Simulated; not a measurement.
**Run report: ZrS₂, geometry relaxation (part 1 of 2)**

- system: ZrS₂ (3 atoms in the cell)
- method: DFT PBE, scalar-relativistic, plane waves, PAW, no spin polarisation

The structure derives from an entry of the Crystallography Open Database. It belongs to a series of runs on one base structure; here: relaxed again at 40 GPa on a finer mesh. Figures and captions count atoms from 1; the log counts them from 0 in places.

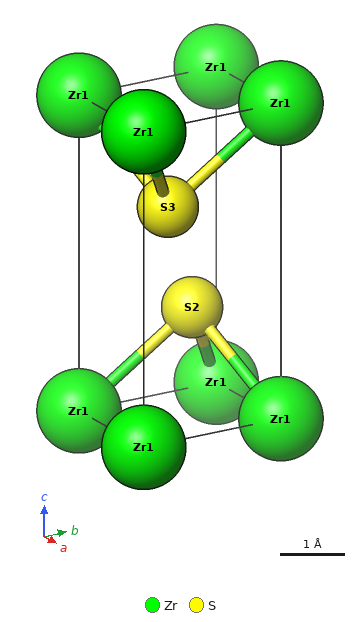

Fig. 1: The structure as given in the input (ball-and-stick view of the cell of the calculation, seen slightly off an axis; atoms are numbered from 1 in the order of the input).

### Summary

```json
{"quantity": "outcome", "value": "converged"}
{"quantity": "space group (tolerance 0.01 Å)", "value": "P-3m1 (164)"}
{"quantity": "electrons treated", "value": "24"}
{"quantity": "free energy", "value": "−5990.5611 eV"}
{"quantity": "Fermi energy", "value": "13.592 eV"}
{"quantity": "gap on the k-point mesh", "value": "none (metallic)"}
{"quantity": "pressure", "value": "40.00 GPa"}
{"quantity": "final volume", "value": "45.84 Å³"}
{"quantity": "largest force (length of the vector) at the end", "value": "under 0.001 eV/Å"}
{"quantity": "final cell", "value": "a = 3.230 Å, b = 3.230 Å, c = 5.074 Å, α = 90.00°, β = 90.00°, γ = 120.00°"}
{"quantity": "hardware", "value": "1 thread of Arm Neoverse V1, 24 GiB of memory available, shared host"}
{"quantity": "wall time", "value": "40 s"}
{"quantity": "peak memory", "value": "0.39 GiB"}
```

### Remarks

Results for this metal are sensitive to the k-point mesh. The cell was relaxed to the target pressure of the input; what is minimised is then the enthalpy E + pV.

### Input
```yaml
crystal:
  lattice:
    - [3.2463576127, 0.0, 0.0]
    - [-1.6231788064, 2.8114281623, 0.0]
    - [0.0, 0.0, 5.0563070739]
  atoms:
    - { symbol: Zr, position: [0.0, 0.0, 0.0] }
    - { symbol: S, position: [0.3333333333, 0.6666666667, 0.3064575583] }
    - { symbol: S, position: [0.6666666667, 0.3333333333, 0.6935424417] }
basis:
  ecutwfc: 420
kpoints:
  mp_grid: { grid: [12, 12, 8] }
hamiltonian:
  xc: pbe
scf:
  occupations: { method: fermi_dirac, width: 0.15 }
output:
  forces: true
  stress: true
  eigenvalues: true
  write_density: true
  write_potential: true
  elf: true
  volumetric_format: npy
relax:
  adjacent_minimum: "off"
  f_tol: 0.001
  max_steps: 60
  cell: { stress_tol: 0.02, p_target: 40.0 }
```

Run as:
```bash
dft run input.yaml --threads 1 --pin off --max-ram 3072MiB --backend cpu --events-out ev --progress --plain --runs-dir out
```

### The program's output
```
Engine: dft, aarch64-unknown-linux-gnu
Pseudopotentials: kind: paw
Pseudopotential: Zr, paw, valence charge 12, recommended cutoff 420 eV (normal), Zr.paw
Pseudopotential: S, paw, valence charge 6, recommended cutoff 420 eV (normal), S.paw
Functional definition: PBE
  parameter kappa = 0.804
  parameter beta = 0.06672455060314922
  exchange = pbe_x(kappa = kappa, mu = beta*pi^2/3)
  correlation = pbe_c(beta = beta)
Crystal: 3 atoms, lattice volume = 46.148 Å³
Basis set: ecut = 420 eV, 905 PW (Γ), exchange–correlation on 48×48×72 points (8 copies of the dense FFT grid, shifted against one another)
Bands: 16, of which v1, the nominal top of the filled ones, is band 12 counted from 1 (11 counted from 0)
Symmetry: 12 space group operations
Space group: P-3m1 (ITA 164), of the structure as read, at distance tolerance 3.6e-5 Å
k-points: 131 of 1152
Non-local potential: Zr, projectors of the file, l = 0: 3, l = 1: 2, l = 2: 2, l = 3: 2
Non-local potential: S, projectors of the file, l = 0: 2, l = 1: 2, l = 2: 2
PAW form: soft (Blöchl's): semilocal exchange-correlation on the pseudo side does not see the compensation charge
PAW one-centre angular grid: Zr, 590 points (default); XC on 64 Gauss nodes
PAW one-centre angular grid: S, 110 points (default); XC on 64 Gauss nodes
Initial density: superposition of atomic densities (neutral atoms: chi_scale 0, normalization atom), corrected by the library's trained network
Initial wavefunctions: pseudopotential atomic-orbital guess
Functional: x = pbe(κ = 0.804, μ = 0.2195149727645171), c = pbe(β = 0.06672455060314922)
SCF iter   1: F=—  HF=-5990.640627 eV  |F-HF|=—  |Δ(HF+E_count)|=         —  Δρ=4.36e-3  dr2=9.98e-3  ethr=1.77e-3  ⟨swp⟩=5.0  Hψ=11468  notcnv=0
preconditioner: auto → none  [metal: Δε(μ)=0.017 eV  Ē_g=9.198 eV  σ=0.150 eV  W_gap=0.03  n_scr=8 (ndim 8)  ℏωp=21.9 eV  f_vac=0.000  D(μ)=0.61/eV (n_scr^D=2)  sad-step TF]
SCF iter   2: F=—  HF=-5990.636360 eV  |F-HF|=—  |Δ(HF+E_count)|=   4.27e-3  Δρ=2.59e-3  dr2=4.80e-3  ethr=4.16e-5  ⟨swp⟩=1.1  Hψ=3165  notcnv=0
SCF iter   3: F=—  HF=-5990.635773 eV  |F-HF|=—  |Δ(HF+E_count)|=   5.86e-4  Δρ=4.69e-4  dr2=2.96e-4  ethr=2.00e-5  ⟨swp⟩=2.0  Hψ=2896  notcnv=0
SCF iter   4: F=—  HF=-5990.635720 eV  |F-HF|=—  |Δ(HF+E_count)|=   5.33e-5  Δρ=1.29e-4  dr2=1.46e-5  ethr=1.23e-6  ⟨swp⟩=2.0  Hψ=2908  notcnv=0
SCF iter   5: F=—  HF=-5990.635780 eV  |F-HF|=—  |Δ(HF+E_count)|=   5.98e-5  Δρ=3.90e-5  dr2=6.74e-7  ethr=6.07e-8  ⟨swp⟩=2.0  Hψ=3057  notcnv=0
SCF iter   6: F=-5990.635780 eV  HF=-5990.635780 eV  |F-HF|=1.21e-8  |Δ(HF+E_count)|=   1.91e-7  Δρ=6.66e-6  dr2=2.71e-8  ethr=4.17e-10  ⟨swp⟩=9.3  Hψ=15750  notcnv=0
SCF 1 converged in 6 iterations: F = -5990.635780 eV  dr2 = 2.71e-8
  greatest PAW one-centre occupation: 0.996 electrons in one spin orbital (limit 2), on the Zr atom at site 0 (counted from 0), in its partial waves of l = 0
relax step   1: F+E_penalty+E_count = -5990.63578020 eV  Δ(F+E_penalty+E_count) = +0.000e0 eV  max|allowed force component| = 1.061e-1 eV/Å  Δτ_max = 0.0000 Å  P = +39.647 GPa  Ω = 46.148 Å³  (6 SCF iters, dr2 threshold 1.00e-7 eV, accepted)
Crystal: 3 atoms, lattice volume = 45.743 Å³
Basis set: ecut = 420 eV, 929 PW (Γ), exchange–correlation on 48×48×72 points (8 copies of the dense FFT grid, shifted against one another)
Initial density: handed on by an earlier stage of this run
Initial wavefunctions: those handed on with the density
iter 1 solved again at ethr=5.06e-5 eV; its pass at ethr=3.10e-3 eV (dr2=1.21e-2 eV) is discarded
SCF iter   1: F=—  HF=-5990.538274 eV  |F-HF|=—  |Δ(HF+E_count)|=         —  Δρ=2.71e-3  dr2=1.21e-2  ethr=5.06e-5  ⟨swp⟩=1.6  Hψ=13566  notcnv=0
preconditioner: auto → none  [metal: Δε(μ)=0.015 eV  Ē_g=9.211 eV  σ=0.150 eV  W_gap=0.03  n_scr=8 (ndim 8)  ℏωp=22.0 eV  f_vac=0.000  D(μ)=0.67/eV (n_scr^D=2)]
SCF iter   2: F=—  HF=-5990.536409 eV  |F-HF|=—  |Δ(HF+E_count)|=   1.86e-3  Δρ=1.01e-3  dr2=5.83e-4  ethr=5.06e-5  ⟨swp⟩=2.0  Hψ=2753  notcnv=0
SCF iter   3: F=—  HF=-5990.536251 eV  |F-HF|=—  |Δ(HF+E_count)|=   1.58e-4  Δρ=4.52e-4  dr2=1.82e-4  ethr=2.43e-6  ⟨swp⟩=2.0  Hψ=3049  notcnv=0
SCF iter   4: F=—  HF=-5990.536283 eV  |F-HF|=—  |Δ(HF+E_count)|=   3.16e-5  Δρ=1.17e-4  dr2=2.51e-6  ethr=7.60e-7  ⟨swp⟩=2.4  Hψ=2754  notcnv=0
iter 5 did not close the SCF: its close was put off for the readings that it lacked (scf_convergence_deferred on its scf_iter line)
SCF iter   5: F=-5990.536284 eV  HF=-5990.536284 eV  |F-HF|=1.99e-9  |Δ(HF+E_count)|=   1.05e-6  Δρ=9.75e-6  dr2=2.60e-8  ethr=1.05e-8  ⟨swp⟩=2.6  Hψ=3785  notcnv=0
SCF iter   6: F=-5990.536284 eV  HF=-5990.536284 eV  |F-HF|=9.88e-10  |Δ(HF+E_count)|=   1.09e-8  Δρ=2.67e-6  dr2=1.01e-9  ethr=1.08e-10  ⟨swp⟩=5.7  Hψ=12727  notcnv=0
SCF 2 converged in 6 iterations: F = -5990.536284 eV  dr2 = 1.01e-9
relax step   2: F+E_penalty+E_count = -5990.53628365 eV  Δ(F+E_penalty+E_count) = +9.950e-2 eV  max|allowed force component| = 6.393e-2 eV/Å  Δτ_max = 0.0084 Å  P = +40.446 GPa  Ω = 45.743 Å³  energy of the carried Pulay correction = +8.693e-5 eV  (6 SCF iters, dr2 threshold 3.00e-7 eV, accepted)
Crystal: 3 atoms, lattice volume = 45.855 Å³
iter 1 solved again at ethr=3.53e-6 eV; its pass at ethr=3.10e-3 eV (dr2=8.48e-4 eV) is discarded
SCF iter   1: F=—  HF=-5990.564726 eV  |F-HF|=—  |Δ(HF+E_count)|=         —  Δρ=7.66e-4  dr2=8.33e-4  ethr=3.53e-6  ⟨swp⟩=2.5  Hψ=13978  notcnv=0
preconditioner: auto → none  [metal: Δε(μ)=0.014 eV  Ē_g=9.233 eV  σ=0.150 eV  W_gap=0.02  n_scr=8 (ndim 8)  ℏωp=21.9 eV  f_vac=0.000  D(μ)=0.65/eV (n_scr^D=2)]
SCF iter   2: F=—  HF=-5990.564589 eV  |F-HF|=—  |Δ(HF+E_count)|=   1.37e-4  Δρ=2.72e-4  dr2=4.15e-5  ethr=3.47e-6  ⟨swp⟩=2.0  Hψ=2819  notcnv=0
SCF iter   3: F=—  HF=-5990.564620 eV  |F-HF|=—  |Δ(HF+E_count)|=   3.03e-5  Δρ=1.22e-4  dr2=1.24e-5  ethr=1.73e-7  ⟨swp⟩=2.0  Hψ=3075  notcnv=0
iter 4 did not close the SCF: its close was put off for the readings that it lacked (scf_convergence_deferred on its scf_iter line)
SCF iter   4: F=-5990.564618 eV  HF=-5990.564618 eV  |F-HF|=8.04e-8  |Δ(HF+E_count)|=   1.49e-6  Δρ=2.94e-5  dr2=1.99e-7  ethr=5.17e-8  ⟨swp⟩=2.5  Hψ=2796  notcnv=0
iter 5 did not close the SCF: its close was put off for the readings that it lacked (scf_convergence_deferred on its scf_iter line)
SCF iter   5: F=-5990.564618 eV  HF=-5990.564618 eV  |F-HF|=5.80e-10  |Δ(HF+E_count)|=   1.06e-7  Δρ=2.74e-6  dr2=1.94e-9  ethr=8.28e-10  ⟨swp⟩=2.6  Hψ=3761  notcnv=0
SCF iter   6: F=-5990.564618 eV  HF=-5990.564618 eV  |F-HF|=6.00e-11  |Δ(HF+E_count)|=   1.19e-9  Δρ=6.20e-7  dr2=5.75e-11  ethr=8.08e-12  ⟨swp⟩=4.6  Hψ=11499  notcnv=0
SCF 3 converged in 6 iterations: F = -5990.564618 eV  dr2 = 5.75e-11
relax step   3: F+E_penalty+E_count = -5990.56461828 eV  Δ(F+E_penalty+E_count) = -2.833e-2 eV  max|allowed force component| = 8.151e-2 eV/Å  Δτ_max = 0.0044 Å  P = +39.613 GPa  Ω = 45.855 Å³  energy of the carried Pulay correction = +6.278e-5 eV  (6 SCF iters, dr2 threshold 3.00e-7 eV, accepted)
Crystal: 3 atoms, lattice volume = 45.843 Å³
iter 1 solved again at ethr=3.31e-8 eV; its pass at ethr=3.10e-3 eV (dr2=7.94e-6 eV) is discarded
SCF iter   1: F=—  HF=-5990.561985 eV  |F-HF|=—  |Δ(HF+E_count)|=         —  Δρ=1.57e-4  dr2=8.86e-6  ethr=3.31e-8  ⟨swp⟩=2.7  Hψ=13900  notcnv=0
preconditioner: auto → none  [metal: Δε(μ)=0.018 eV  Ē_g=9.229 eV  σ=0.150 eV  W_gap=0.03  n_scr=8 (ndim 8)  ℏωp=21.9 eV  f_vac=0.000  D(μ)=0.65/eV (n_scr^D=2)]
SCF iter   2: F=—  HF=-5990.562033 eV  |F-HF|=—  |Δ(HF+E_count)|=   4.79e-5  Δρ=6.71e-5  dr2=1.37e-6  ethr=3.31e-8  ⟨swp⟩=2.3  Hψ=3115  notcnv=0
SCF iter   3: F=—  HF=-5990.562033 eV  |F-HF|=—  |Δ(HF+E_count)|=   1.11e-7  Δρ=2.01e-5  dr2=3.14e-7  ethr=5.71e-9  ⟨swp⟩=2.0  Hψ=2883  notcnv=0
iter 4 did not close the SCF: its close was put off for the readings that it lacked (scf_convergence_deferred on its scf_iter line)
SCF iter   4: F=-5990.562033 eV  HF=-5990.562033 eV  |F-HF|=1.75e-9  |Δ(HF+E_count)|=   4.61e-8  Δρ=5.55e-6  dr2=8.14e-9  ethr=1.31e-9  ⟨swp⟩=2.0  Hψ=2920  notcnv=0
iter 5 did not close the SCF: its close was put off for the readings that it lacked (scf_convergence_deferred on its scf_iter line)
SCF iter   5: F=-5990.562033 eV  HF=-5990.562033 eV  |F-HF|=8.91e-11  |Δ(HF+E_count)|=   3.32e-9  Δρ=8.24e-7  dr2=1.40e-10  ethr=3.39e-11  ⟨swp⟩=2.0  Hψ=3044  notcnv=0
SCF iter   6: F=-5990.562033 eV  HF=-5990.562033 eV  |F-HF|=9.09e-13  |Δ(HF+E_count)|=  1.16e-10  Δρ=8.80e-8  dr2=1.97e-12  ethr=1.00e-12  ⟨swp⟩=4.1  Hψ=10561  notcnv=0
SCF 4 converged in 6 iterations: F = -5990.562033 eV  dr2 = 1.97e-12
relax step   4: F+E_penalty+E_count = -5990.56203332 eV  Δ(F+E_penalty+E_count) = +2.585e-3 eV  max|allowed force component| = 1.447e-3 eV/Å  Δτ_max = 0.0033 Å  P = +39.976 GPa  Ω = 45.843 Å³  energy of the carried Pulay correction = +6.526e-5 eV  (6 SCF iters, dr2 threshold 3.00e-7 eV, accepted)
Crystal: 3 atoms, lattice volume = 45.840 Å³
iter 1 solved again at ethr=7.91e-10 eV; its pass at ethr=3.10e-3 eV (dr2=1.90e-7 eV) is discarded
SCF iter   1: F=—  HF=-5990.561127 eV  |F-HF|=—  |Δ(HF+E_count)|=         —  Δρ=1.20e-5  dr2=2.08e-7  ethr=7.91e-10  ⟨swp⟩=2.0  Hψ=13701  notcnv=0
preconditioner: auto → none  [metal: Δε(μ)=0.018 eV  Ē_g=9.230 eV  σ=0.150 eV  W_gap=0.03  n_scr=8 (ndim 8)  ℏωp=21.9 eV  f_vac=0.000  D(μ)=0.65/eV (n_scr^D=2)]
SCF iter   2: F=—  HF=-5990.561177 eV  |F-HF|=—  |Δ(HF+E_count)|=   4.94e-5  Δρ=4.58e-6  dr2=1.39e-8  ethr=7.91e-10  ⟨swp⟩=2.0  Hψ=2938  notcnv=0
iter 3 did not close the SCF: its close was put off for the readings that it lacked (scf_convergence_deferred on its scf_iter line)
SCF iter   3: F=-5990.561177 eV  HF=-5990.561177 eV  |F-HF|=4.54e-10  |Δ(HF+E_count)|=   3.75e-9  Δρ=1.93e-6  dr2=1.41e-9  ethr=5.80e-11  ⟨swp⟩=2.0  Hψ=3060  notcnv=0
iter 4 did not close the SCF: its close was put off for the readings that it lacked (scf_convergence_deferred on its scf_iter line)
SCF iter   4: F=-5990.561177 eV  HF=-5990.561177 eV  |F-HF|=1.55e-11  |Δ(HF+E_count)|=  4.73e-11  Δρ=5.10e-7  dr2=6.46e-11  ethr=5.87e-12  ⟨swp⟩=2.6  Hψ=3461  notcnv=0
iter 5 did not close the SCF: its close was put off for the readings that it lacked (scf_convergence_deferred on its scf_iter line)
SCF iter   5: F=-5990.561177 eV  HF=-5990.561177 eV  |F-HF|=0.00e0  |Δ(HF+E_count)|=  2.36e-11  Δρ=6.67e-8  dr2=1.15e-12  ethr=1.00e-12  ⟨swp⟩=1.0  Hψ=2096  notcnv=0
SCF iter   6: F=-5990.561177 eV  HF=-5990.561177 eV  |F-HF|=1.82e-12  |Δ(HF+E_count)|=    0.00e0  Δρ=9.49e-9  dr2=3.14e-14  ethr=1.00e-12  ⟨swp⟩=3.9  Hψ=8288  notcnv=0
SCF 5 converged in 6 iterations: F = -5990.561177 eV  dr2 = 3.14e-14
relax step   5: F+E_penalty+E_count = -5990.56117678 eV  Δ(F+E_penalty+E_count) = +8.565e-4 eV  max|allowed force component| = 1.863e-5 eV/Å  Δτ_max = 0.0000 Å  P = +40.001 GPa  Ω = 45.840 Å³  energy of the carried Pulay correction = +6.600e-5 eV  (6 SCF iters, accepted)
Initial wavefunctions: pseudopotential atomic-orbital guess (no wavefunctions were taken with the density)
iter 1 solved again at ethr=1.04e-7 eV; its pass at ethr=3.10e-3 eV (dr2=2.48e-5 eV) is discarded
```
